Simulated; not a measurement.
# The vacancy V_O in Ga2O3 (R-3c) at charge 0

One charge state (0) of a vacancy in Ga2O3 (R-3c), run in a cell of 80 host atoms with 1 O taken out.

Program: an electronic-structure code. Level of theory: plane-wave PAW DFT, PBEsol; relaxation and single points of a defect supercell. Results are calculated unless marked as measured.

**1. The starting structure**

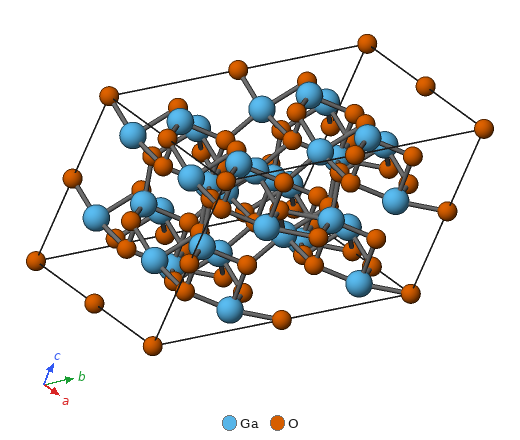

The starting structure, seen slightly off an axis (gallium blue, oxygen orange). Bonds to atoms that aren't drawn are left out. Some periodic images of atoms are drawn too.

The cell holds 79 atoms: 32 Ga and 47 O. Its edges and angles: a = 10.665 Å, b = 10.665 Å, c = 10.665 Å, α = 55.9°, β = 55.9°, γ = 55.9°. It derives from Ga2O3 (space group R-3c). Nearest the centre at fractional (0.625, 0.276, 0.474): Ga1 at 1.93 Å, Ga42 at 1.93 Å, Ga52 at 2.08 Å, Ga53 at 2.08 Å, O79 at 2.62 Å, O19 at 2.62 Å, O15 at 2.72 Å, O54 at 2.72 Å.

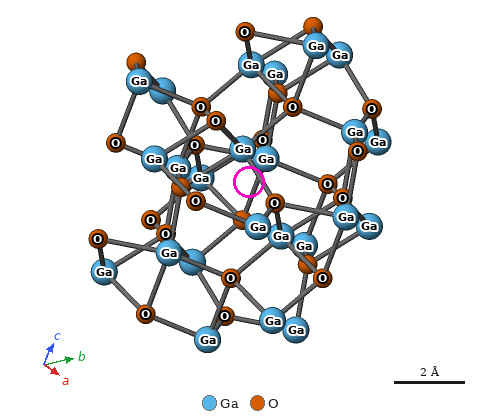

The atoms within 5 Å of the centre. A ring marks the centre wherever it is empty.

As a file:

```xyz
79
Lattice="5.0010 2.8873 8.9658 -5.0010 2.8873 8.9658 0.0000 -5.7747 8.9658" Properties=species:S:1:pos:R:3 pbc="T T T"
Ga    0.0000    0.0000   11.5084
Ga    0.0000    0.0000    8.6647
Ga    0.0000    0.0000    1.9403
Ga    0.0000    0.0000    4.7840
O     0.7571    1.5760    5.6036
O     0.9863   -1.4437    5.6036
O    -1.7434   -0.1323    5.6036
O    -0.7571   -1.5760    7.8451
O     1.7434    0.1323    7.8451
O    -0.9863    1.4437    7.8451
Ga    0.0000   -2.8873   15.9913
Ga    0.0000   -2.8873   13.1476
Ga    0.0000   -2.8873    6.4232
Ga    0.0000   -2.8873    9.2670
O     0.7571   -1.3114   10.0866
O     0.9863   -4.3310   10.0866
O    -1.7434   -3.0197   10.0866
O    -0.7571   -4.4633   12.3280
O     1.7434   -2.7550   12.3280
O    -0.9863   -1.4437   12.3280
Ga   -2.5005    1.4437   15.9913
Ga   -2.5005    1.4437   13.1476
Ga   -2.5005    1.4437    6.4232
Ga   -2.5005    1.4437    9.2670
O    -1.7434    3.0197   10.0866
O    -1.5142    0.0000   10.0866
O    -4.2439    1.3114   10.0866
O    -3.2576   -0.1323   12.3280
O    -0.7571    1.5760   12.3280
O    -3.4868    2.8873   12.3280
Ga   -2.5005   -1.4437   20.4742
Ga   -2.5005   -1.4437   17.6305
Ga   -2.5005   -1.4437   10.9061
Ga   -2.5005   -1.4437   13.7499
O    -1.7434    0.1323   14.5695
O    -1.5142   -2.8873   14.5695
O    -4.2439   -1.5760   14.5695
O    -3.2576   -3.0197   16.8109
O    -0.7571   -1.3114   16.8109
O    -3.4868    0.0000   16.8109
Ga    2.5005    1.4437   15.9913
Ga    2.5005    1.4437   13.1476
Ga    2.5005    1.4437    6.4232
Ga    2.5005    1.4437    9.2670
O     3.2576    3.0197   10.0866
O     3.4868    0.0000   10.0866
O     0.7571    1.3114   10.0866
O     4.2439    1.5760   12.3280
O     1.5142    2.8873   12.3280
Ga    2.5005   -1.4437   20.4742
Ga    2.5005   -1.4437   17.6305
Ga    2.5005   -1.4437   10.9061
Ga    2.5005   -1.4437   13.7499
O     3.2576    0.1323   14.5695
O     3.4868   -2.8873   14.5695
O     0.7571   -1.5760   14.5695
O     1.7434   -3.0197   16.8109
O     4.2439   -1.3114   16.8109
O     1.5142    0.0000   16.8109
Ga    0.0000    2.8873   20.4742
Ga    0.0000    2.8873   17.6305
Ga    0.0000    2.8873   10.9061
Ga    0.0000    2.8873   13.7499
O     0.7571    4.4633   14.5695
O     0.9863    1.4437   14.5695
O    -1.7434    2.7550   14.5695
O    -0.7571    1.3114   16.8109
O     1.7434    3.0197   16.8109
O    -0.9863    4.3310   16.8109
Ga    0.0000    0.0000   24.9572
Ga    0.0000    0.0000   22.1134
Ga    0.0000    0.0000   15.3891
Ga    0.0000    0.0000   18.2328
O     0.7571    1.5760   19.0524
O     0.9863   -1.4437   19.0524
O    -1.7434   -0.1323   19.0524
O    -0.7571   -1.5760   21.2938
O     1.7434    0.1323   21.2938
O    -0.9863    1.4437   21.2938
```

Screening for the image-charge correction: ε∞ = (4.48, 4.48, 4.34), ε0 = (13.08, 13.08, 18.82), from a response run on this crystal (DFPT, PBEsol) at that run's own cell.

The cell's shortest repeat is 10.0 Å.

**2. Geometry, PBEsol**

Random displacements of about 0.05 Å break the site symmetry at the start, so that the relaxation can reach a distorted minimum if there is one. Forces are taken at one point at (¼, ¼, ¼).

q0.relax/input.yaml reads:

```yaml
crystal:
  lattice:
    - [2.50051634, 1.4436738, 4.48291352]
    - [-2.50051634, 1.4436738, 4.48291352]
    - [0.0, -2.88734754, 4.48291354]
  atoms:
    - { symbol: Ga, position: [0.85572467, 0.85572467, 0.85572467] }
    - { symbol: Ga, position: [0.64427533, 0.64427533, 0.64427533] }
    - { symbol: Ga, position: [0.14427533, 0.14427533, 0.14427533] }
    - { symbol: Ga, position: [0.35572467, 0.35572467, 0.35572467] }
    - { symbol: O, position: [0.75, 0.4472156, 0.0527844] }
    - { symbol: O, position: [0.4472156, 0.0527844, 0.75] }
    - { symbol: O, position: [0.0527844, 0.75, 0.4472156] }
    - { symbol: O, position: [0.25, 0.5527844, 0.9472156] }
    - { symbol: O, position: [0.9472156, 0.25, 0.5527844] }
    - { symbol: O, position: [0.5527844, 0.9472156, 0.25] }
  supercell: [2, 2, 2]
  defects: [{ vacancy: 47 }]
basis:
  ecutwfc: 420
  xc_grid: 2
hamiltonian:
  xc: pbesol
  pseudopotentials: { kind: paw, paw: { folder: soft_1 }, xc_functional: pbe }
kpoints:
  mp_grid: { grid: [1, 1, 1], shift: [0.25, 0.25, 0.25] }
scf:
  occupations: { method: fixed }
  max_iter: 80
output:
  forces: true
  charged_corrections:
    epsilon: [4.48, 4.48, 4.34]
    static_epsilon: [13.08, 13.08, 18.82]
relax:
  f_tol: 0.02
  max_steps: 80
  random_displacement: { amplitude: 0.05, seed: 6902 }
checkpoint:
  write: "../q0.relax.run"
  compress: false
  write_wavefunctions: true
  write_every: 100000
```

Run with:

```
dft run input.yaml --threads 4 --pin off --max-ram 15073MiB --backend cpu --events-out ev --progress --plain --runs-dir out
```

Numbers of over 12 decimals in the logs are rounded to 6 here.

The program printed:

```text
[... repeated set-up lines and file paths are left out, and long positions are rounded to six places ...]
Engine: dft, aarch64-unknown-linux-gnu
Pseudopotentials: kind: paw
Pseudopotential: Ga, paw, valence charge 13, recommended cutoff 420 eV (normal), soft_1/Ga.paw
Pseudopotential: O, paw, valence charge 6, recommended cutoff 420 eV (normal), soft_1/O.paw
Functional definition: PBEsol
  exchange = pbesol_x
  correlation = pbesol_c
Crystal: 79 atoms, lattice volume = 776.784 Å³
Basis set: ecut = 420 eV, 15215 PW (Γ), exchange–correlation on 144×144×144 points (8 copies of the dense FFT grid, shifted against one another)
Bands: 428, of which v1, the nominal top of the filled ones, is band 349 counted from 1 (348 counted from 0)
Symmetry: 1 space group operations
k-points: 1
Non-local potential: Ga, projectors of the file, l = 0: 2, l = 1: 2, l = 2: 3, l = 3: 1
Non-local potential: O, projectors of the file, l = 0: 2, l = 1: 2, l = 2: 1
PAW form: soft (Blöchl's): semilocal exchange-correlation on the pseudo side does not see the compensation charge
PAW frozen core: Ga, regenerated for the run's functional, and the local potential with it (the file was generated under x = pbe(κ = 0.804, μ = 0.219515), c = pbe(β = 0.066725))
PAW frozen core: O, regenerated for the run's functional, and the local potential with it (the file was generated under x = pbe(κ = 0.804, μ = 0.219515), c = pbe(β = 0.066725))
PAW one-centre angular grid: Ga, 590 points (default); XC on 64 Gauss nodes
PAW one-centre angular grid: O, 110 points (default); XC on 64 Gauss nodes
Initial density: superposition of atomic densities (chi_scale 0.1, normalization cell, long waves kept (reshape's long-wave potential 0.33 eV rms))
Initial wavefunctions: pseudopotential atomic-orbital guess
Functional: x = pbesol(κ = 0.804, μ = 0.123457), c = pbesol(β = 0.046)
SCF iter   1: F=—  HF=-146185.327147 eV  |F-HF|=—  |Δ(HF+E_count)|=         —  Δρ=1.18e-1  dr2=4.58e1  ethr=3.10e-3  ⟨swp⟩=4.0  Hψ=1142  notcnv=0  defer=74
preconditioner: auto → Resta (q_TF=auto, 2.680 Å⁻¹)  ε∞=4.5  [insulator: Δε(μ)=2.231 eV  Ē_g=18.873 eV  n_scr=276 (ndim 8)  ℏωp=35.2 eV  f_vac=0.000  ε∞_Penn≈4.5]
SCF iter   2: F=—  HF=-146173.790938 eV  |F-HF|=—  |Δ(HF+E_count)|=    1.15e1  Δρ=5.42e-2  dr2=1.03e1  ethr=3.10e-3  ⟨swp⟩=2.0  Hψ=773  notcnv=0  defer=74
SCF iter   3: F=—  HF=-146169.797091 eV  |F-HF|=—  |Δ(HF+E_count)|=    3.99e0  Δρ=1.46e-2  dr2=1.12e0  ethr=1.47e-3  ⟨swp⟩=2.0  Hψ=660  notcnv=0  defer=75
SCF iter   4: F=—  HF=-146169.105066 eV  |F-HF|=—  |Δ(HF+E_count)|=   6.92e-1  Δρ=4.29e-3  dr2=1.21e-1  ethr=1.60e-4  ⟨swp⟩=2.0  Hψ=770  notcnv=0  defer=77
SCF iter   5: F=—  HF=-146169.195860 eV  |F-HF|=—  |Δ(HF+E_count)|=   9.08e-2  Δρ=2.64e-3  dr2=3.67e-2  ethr=1.74e-5  ⟨swp⟩=2.0  Hψ=703  notcnv=0  defer=77
SCF iter   6: F=—  HF=-146169.200573 eV  |F-HF|=—  |Δ(HF+E_count)|=   4.71e-3  Δρ=4.30e-4  dr2=1.37e-3  ethr=5.26e-6  ⟨swp⟩=2.0  Hψ=701  notcnv=0  defer=77
SCF iter   7: F=—  HF=-146169.200995 eV  |F-HF|=—  |Δ(HF+E_count)|=   4.22e-4  Δρ=2.52e-4  dr2=3.98e-4  ethr=1.97e-7  ⟨swp⟩=2.0  Hψ=703  notcnv=0  defer=76
SCF iter   8: F=—  HF=-146169.200953 eV  |F-HF|=—  |Δ(HF+E_count)|=   4.15e-5  Δρ=1.07e-4  dr2=7.46e-5  ethr=5.71e-8  ⟨swp⟩=2.0  Hψ=703  notcnv=0  defer=75
SCF iter   9: F=-146169.200953 eV  HF=-146169.200954 eV  |F-HF|=3.07e-7  |Δ(HF+E_count)|=   2.57e-7  Δρ=2.54e-5  dr2=4.82e-6  ethr=1.43e-9  ⟨swp⟩=3.0  Hψ=1437  notcnv=0
SCF 1 converged in 9 iterations: F = -146169.200953 eV  dr2 = 4.82e-6
  greatest PAW one-centre occupation: 0.998 electrons in one spin orbital (limit 2), on the Ga atom at site 23 (counted from 0), in its partial waves of l = 2
relax step   1: F+E_penalty+E_count = -146169.20095338 eV  Δ(F+E_penalty+E_count) = +0.000e0 eV  max|allowed force component| = 1.262e0 eV/Å  Δτ_max = 0.0000 Å  (9 SCF iters, dr2 threshold 1.00e-5 eV, accepted)
[... the SCF cycles and remarks between the steps are left out from here to the last step ...]
relax step   2: F+E_penalty+E_count = -146170.24250923 eV  Δ(F+E_penalty+E_count) = -1.042e0 eV  max|allowed force component| = 7.219e-1 eV/Å  Δτ_max = 0.0600 Å  (6 SCF iters, dr2 threshold 9.96e-5 eV, accepted)
relax step   3: F+E_penalty+E_count = -146170.87958305 eV  Δ(F+E_penalty+E_count) = -6.371e-1 eV  max|allowed force component| = 1.740e-1 eV/Å  Δτ_max = 0.1062 Å  (7 SCF iters, dr2 threshold 3.26e-5 eV, accepted)
relax step   4: F+E_penalty+E_count = -146170.85914841 eV  Δ(F+E_penalty+E_count) = +2.043e-2 eV  max|allowed force component| = 3.866e-1 eV/Å  Δτ_max = 0.1203 Å  (7 SCF iters, dr2 threshold 1.89e-6 eV, rejected (line search))
relax step   5: F+E_penalty+E_count = -146170.90418148 eV  Δ(F+E_penalty+E_count) = -2.460e-2 eV  max|allowed force component| = 8.361e-2 eV/Å  Δτ_max = 0.0601 Å  (9 SCF iters, accepted)
relax step   6: F+E_penalty+E_count = -146170.91241565 eV  Δ(F+E_penalty+E_count) = -8.234e-3 eV  max|allowed force component| = 3.876e-2 eV/Å  Δτ_max = 0.0337 Å  (7 SCF iters, dr2 threshold 4.37e-7 eV, accepted)
SCF iter   1: F=—  HF=-146170.915545 eV  |F-HF|=—  |Δ(HF+E_count)|=         —  Δρ=1.17e-3  dr2=4.59e-3  ethr=6.43e-6  ⟨swp⟩=5.0  Hψ=961  notcnv=0  defer=77
SCF iter   2: F=—  HF=-146170.914193 eV  |F-HF|=—  |Δ(HF+E_count)|=   1.35e-3  Δρ=5.65e-4  dr2=1.01e-3  ethr=6.58e-7  ⟨swp⟩=2.0  Hψ=733  notcnv=0  defer=77
SCF iter   3: F=—  HF=-146170.914001 eV  |F-HF|=—  |Δ(HF+E_count)|=   1.92e-4  Δρ=9.91e-5  dr2=5.82e-5  ethr=1.44e-7  ⟨swp⟩=2.0  Hψ=659  notcnv=0  defer=77
SCF iter   4: F=—  HF=-146170.913211 eV  |F-HF|=—  |Δ(HF+E_count)|=   7.90e-4  Δρ=3.26e-5  dr2=6.09e-6  ethr=8.35e-9  ⟨swp⟩=2.0  Hψ=696  notcnv=0  defer=75
SCF iter   5: F=—  HF=-146170.913216 eV  |F-HF|=—  |Δ(HF+E_count)|=   5.39e-6  Δρ=1.32e-5  dr2=9.81e-7  ethr=8.72e-10  ⟨swp⟩=2.0  Hψ=696  notcnv=0  defer=75
SCF iter   6: F=—  HF=-146170.913216 eV  |F-HF|=—  |Δ(HF+E_count)|=   1.25e-9  Δρ=3.76e-6  dr2=1.10e-7  ethr=1.41e-10  ⟨swp⟩=2.0  Hψ=701  notcnv=0  defer=75
SCF iter   7: F=-146170.913216 eV  HF=-146170.913216 eV  |F-HF|=5.15e-9  |Δ(HF+E_count)|=   1.14e-8  Δρ=1.36e-6  dr2=1.42e-8  ethr=1.43e-11  ⟨swp⟩=3.0  Hψ=1130  notcnv=0
SCF 7 converged in 7 iterations: F = -146170.913216 eV  dr2 = 1.42e-8
relax step   7: F+E_penalty+E_count = -146170.91321645 eV  Δ(F+E_penalty+E_count) = -8.008e-4 eV  max|allowed force component| = 1.048e-2 eV/Å  Δτ_max = 0.0127 Å  (7 SCF iters, accepted)
NSCF: frozen V_eff on 1 k-points
the band table was solved once a step of the walk had ended and its energy, with any forces and stress, was formed, with the checks that follow a solve (1607 applications of the Hamiltonian). They found nothing against the state; [...]
SCF converged after 7 iterations
Free energy (F): -146170.913216 eV
Harris-Foulkes:  -146170.913216 eV  (|F-HF|=5.15e-9)
Internal energy: -146170.913216 eV  (E = F + TS)
E sigma→0 (E₀):  -146170.913216 eV
Fermi energy:    10.219099 eV
--- Per-component energies (eV) ---
  E_band       = -142.943301
  E_kinetic    = 11529.888604
  E_local      = -51391.799854  (includes V_loc(G=0)·N_el)
  E_nonlocal   = -272.358058
  E_hartree    = 30812.128471
  E_xc         = -5296.829429
  E_vxc        = -6023.369604  (∫ρ·V_xc dr)
  E_paw        = -70161.185161  (= ΣΔE_a)
  E_vpaw       = -15609.597904  (= ΣTr[D̂ρ^β])
  E_aug_tail   = 0.030575  (compensation charges beyond the density's cutoff)
  E_ewald      = -61420.062229
  E_core_change = 29.273864  (= ΣΔE_core)
  E_smearing   = -0.000000  (= −TS)
  E_closure    = -0.000000  (closes the sum)
  Σ components = -146170.913216   (vs F -146170.913216, Δ=0.00e0)
--- Forces (eV/Å), atoms counted from 1 ---
  atom   1  Ga     0.00460029    -0.00281229     0.01036211
  atom   2  Ga    -0.00238170     0.00074979    -0.00581104
  [... 12 atoms left out ...]
  atom  15  O      0.00345651    -0.00057667     0.00367663
  [... 3 atoms left out ...]
  atom  19  O     -0.00097364     0.00400089     0.00045952
  [... 22 atoms left out ...]
  atom  42  Ga    -0.00057591    -0.00545486    -0.01047846
  [... 4 atoms left out ...]
  atom  47  O      0.00166954     0.00023989     0.00051817
  [... 4 atoms left out ...]
  atom  52  Ga    -0.00056041    -0.00132770    -0.00461641
  atom  53  Ga     0.00186057    -0.00041971     0.00492159
  atom  54  O     -0.00165995    -0.00304565    -0.00364410
  [... 1 atom left out ...]
  atom  56  O      0.00134452     0.00070758    -0.00298424
  [... 22 atoms left out ...]
  atom  79  O     -0.00261612     0.00252853    -0.00054688
  max |Σ_I F_I| component: 1.83e-5 eV/Å
--- Band table (eV) ---
  k-point 0: bands = ["-9.9572", "-9.4986", "-9.1977", "-9.1550", [... 420 left out ...] "20.4242", "20.4678", "20.5129", "20.6111"]
--- Relaxed structure (7 steps of the walk, 6 accepted, 0 SCFs on fresh bases) ---
  F+E_penalty+E_count = -146170.91321645 eV   max|allowed force component| = 1.048e-2 eV/Å
  atoms:
    - { symbol: Ga, position: [0.452405, 0.416560, 0.428880] }
    - { symbol: Ga, position: [0.321707, 0.326244, 0.323367] }
    [... 12 atoms left out ...]
    - { symbol: O, position: [0.377951, 0.222383, 0.527116] }
    [... 3 atoms left out ...]
    - { symbol: O, position: [0.476889, 0.128532, 0.769967] }
    [... 22 atoms left out ...]
    - { symbol: Ga, position: [0.796546, 0.322321, 0.334580] }
    [... 4 atoms left out ...]
    - { symbol: O, position: [0.528458, 0.375261, 0.222308] }
    [... 4 atoms left out ...]
    - { symbol: Ga, position: [0.568982, 0.063560, 0.577495] }
    - { symbol: Ga, position: [0.679854, 0.173699, 0.687620] }
    - { symbol: O, position: [0.870893, 0.224074, 0.528805] }
    [... 1 atom left out ...]
    - { symbol: O, position: [0.527334, 0.374616, 0.720000] }
    [... 22 atoms left out ...]
    - { symbol: O, position: [0.771950, 0.981232, 0.622648] }
```

Elapsed: 2.6 min, on 4 threads of Arm Neoverse V1, shared host; peak memory 2.2 GiB; 9.8 min of CPU time.

Relaxation path:

| step | energy less that of the first step (eV) | largest force component (eV/Å) |
| --- | --- | --- |
| 1 | 0.0000 | 1.2622 |
| 2 | -1.0416 | 0.7219 |
| 3 | -1.6786 | 0.1740 |
| 4 | -1.6582 | 0.3866 |
| 5 | -1.7032 | 0.0836 |
| 6 | -1.7115 | 0.0388 |
| 7 | -1.7123 | 0.0105 |

Relaxation step 4 was tried and not accepted.

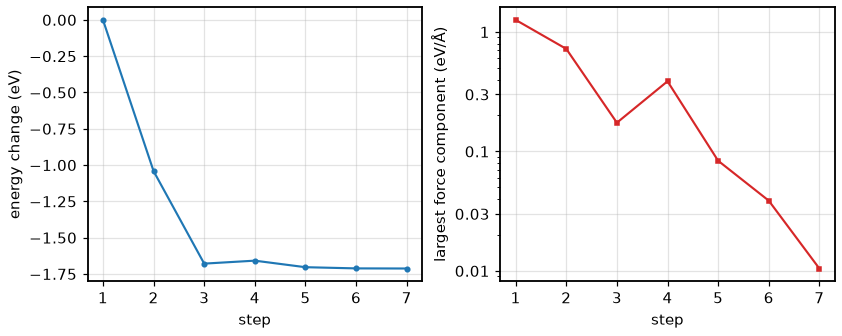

Energy and largest force along the relaxation.

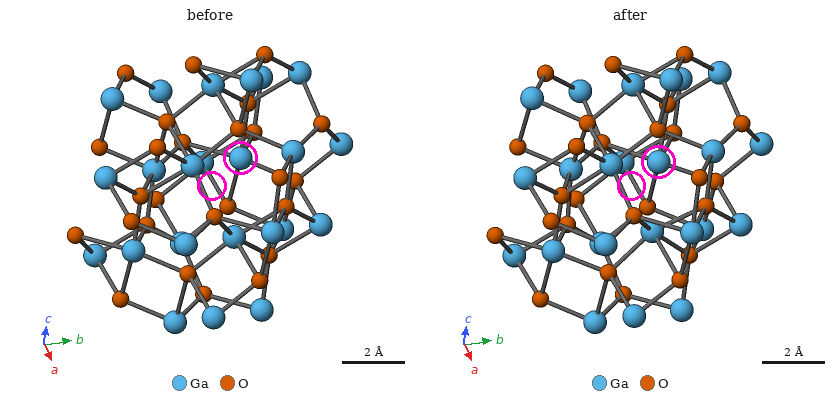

Before and after: the atoms that start within 5 Å of the centre. Ga1, which moves most, is ringed if it is among them. A ring with no atom in it marks the empty centre.

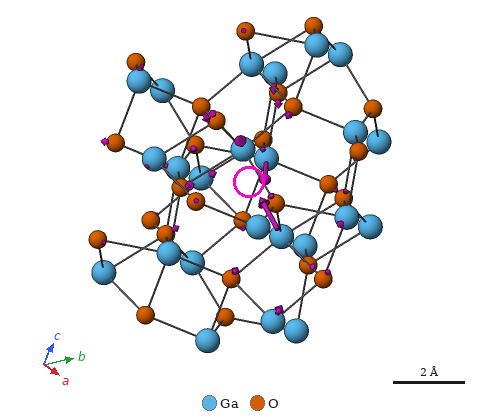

Displacements in the relaxation from the typed sites near the centre, exaggerated, the mean shift taken out; the longest in the cell stands for 0.23 Å. A ring marks the centre wherever it is empty.

The atoms that moved most (Å, from the sites as typed, ahead of the random displacement, the mean shift of all atoms taken out):

| atom | dx | dy | dz | length |
| --- | --- | --- | --- | --- |
| Ga1 | 0.187 | 0.032 | 0.122 | 0.226 |
| Ga42 | -0.121 | -0.145 | -0.122 | 0.225 |
| Ga52 | 0.035 | -0.065 | -0.063 | 0.097 |
| Ga53 | 0.039 | -0.063 | 0.063 | 0.097 |
| Ga33 | 0.042 | 0.040 | -0.003 | 0.058 |
| Ga4 | -0.056 | -0.016 | 0.003 | 0.058 |
| O79 | -0.052 | 0.023 | 0.002 | 0.057 |
| O19 | 0.007 | 0.057 | -0.002 | 0.057 |

The largest force component ends at 0.0105 eV/Å, within the tolerance of 0.02 eV/Å. The energy fell by 1.71 eV, counted from the randomly displaced start.

The atoms nearest to the centre after the run:

| atom | distance (Å) |
| --- | --- |
| Ga42 | 1.714 |
| Ga1 | 1.718 |
| Ga52 | 2.167 |
| Ga53 | 2.174 |
| O79 | 2.559 |
| O19 | 2.566 |
| O15 | 2.692 |
| O54 | 2.694 |

(Part 1 of 2 ends here.)

[Logs are printed without paths, hosts, clocks, repeated set-up lines and the standing remarks that a program may print on its own settings, such as how far it seeks lower states.]

[Hosts, paths, dates, database ids (printed as entryN), source tags and the programs' standing remarks are cut or masked in the printed files.]

[A defect's name tells the site on which it was built; relaxed atoms can leave that site.]

[For some hosts the program warned that the k-mesh of the response run may be too coarse for force constants and the static dielectric constant; such warnings are not shown here.]
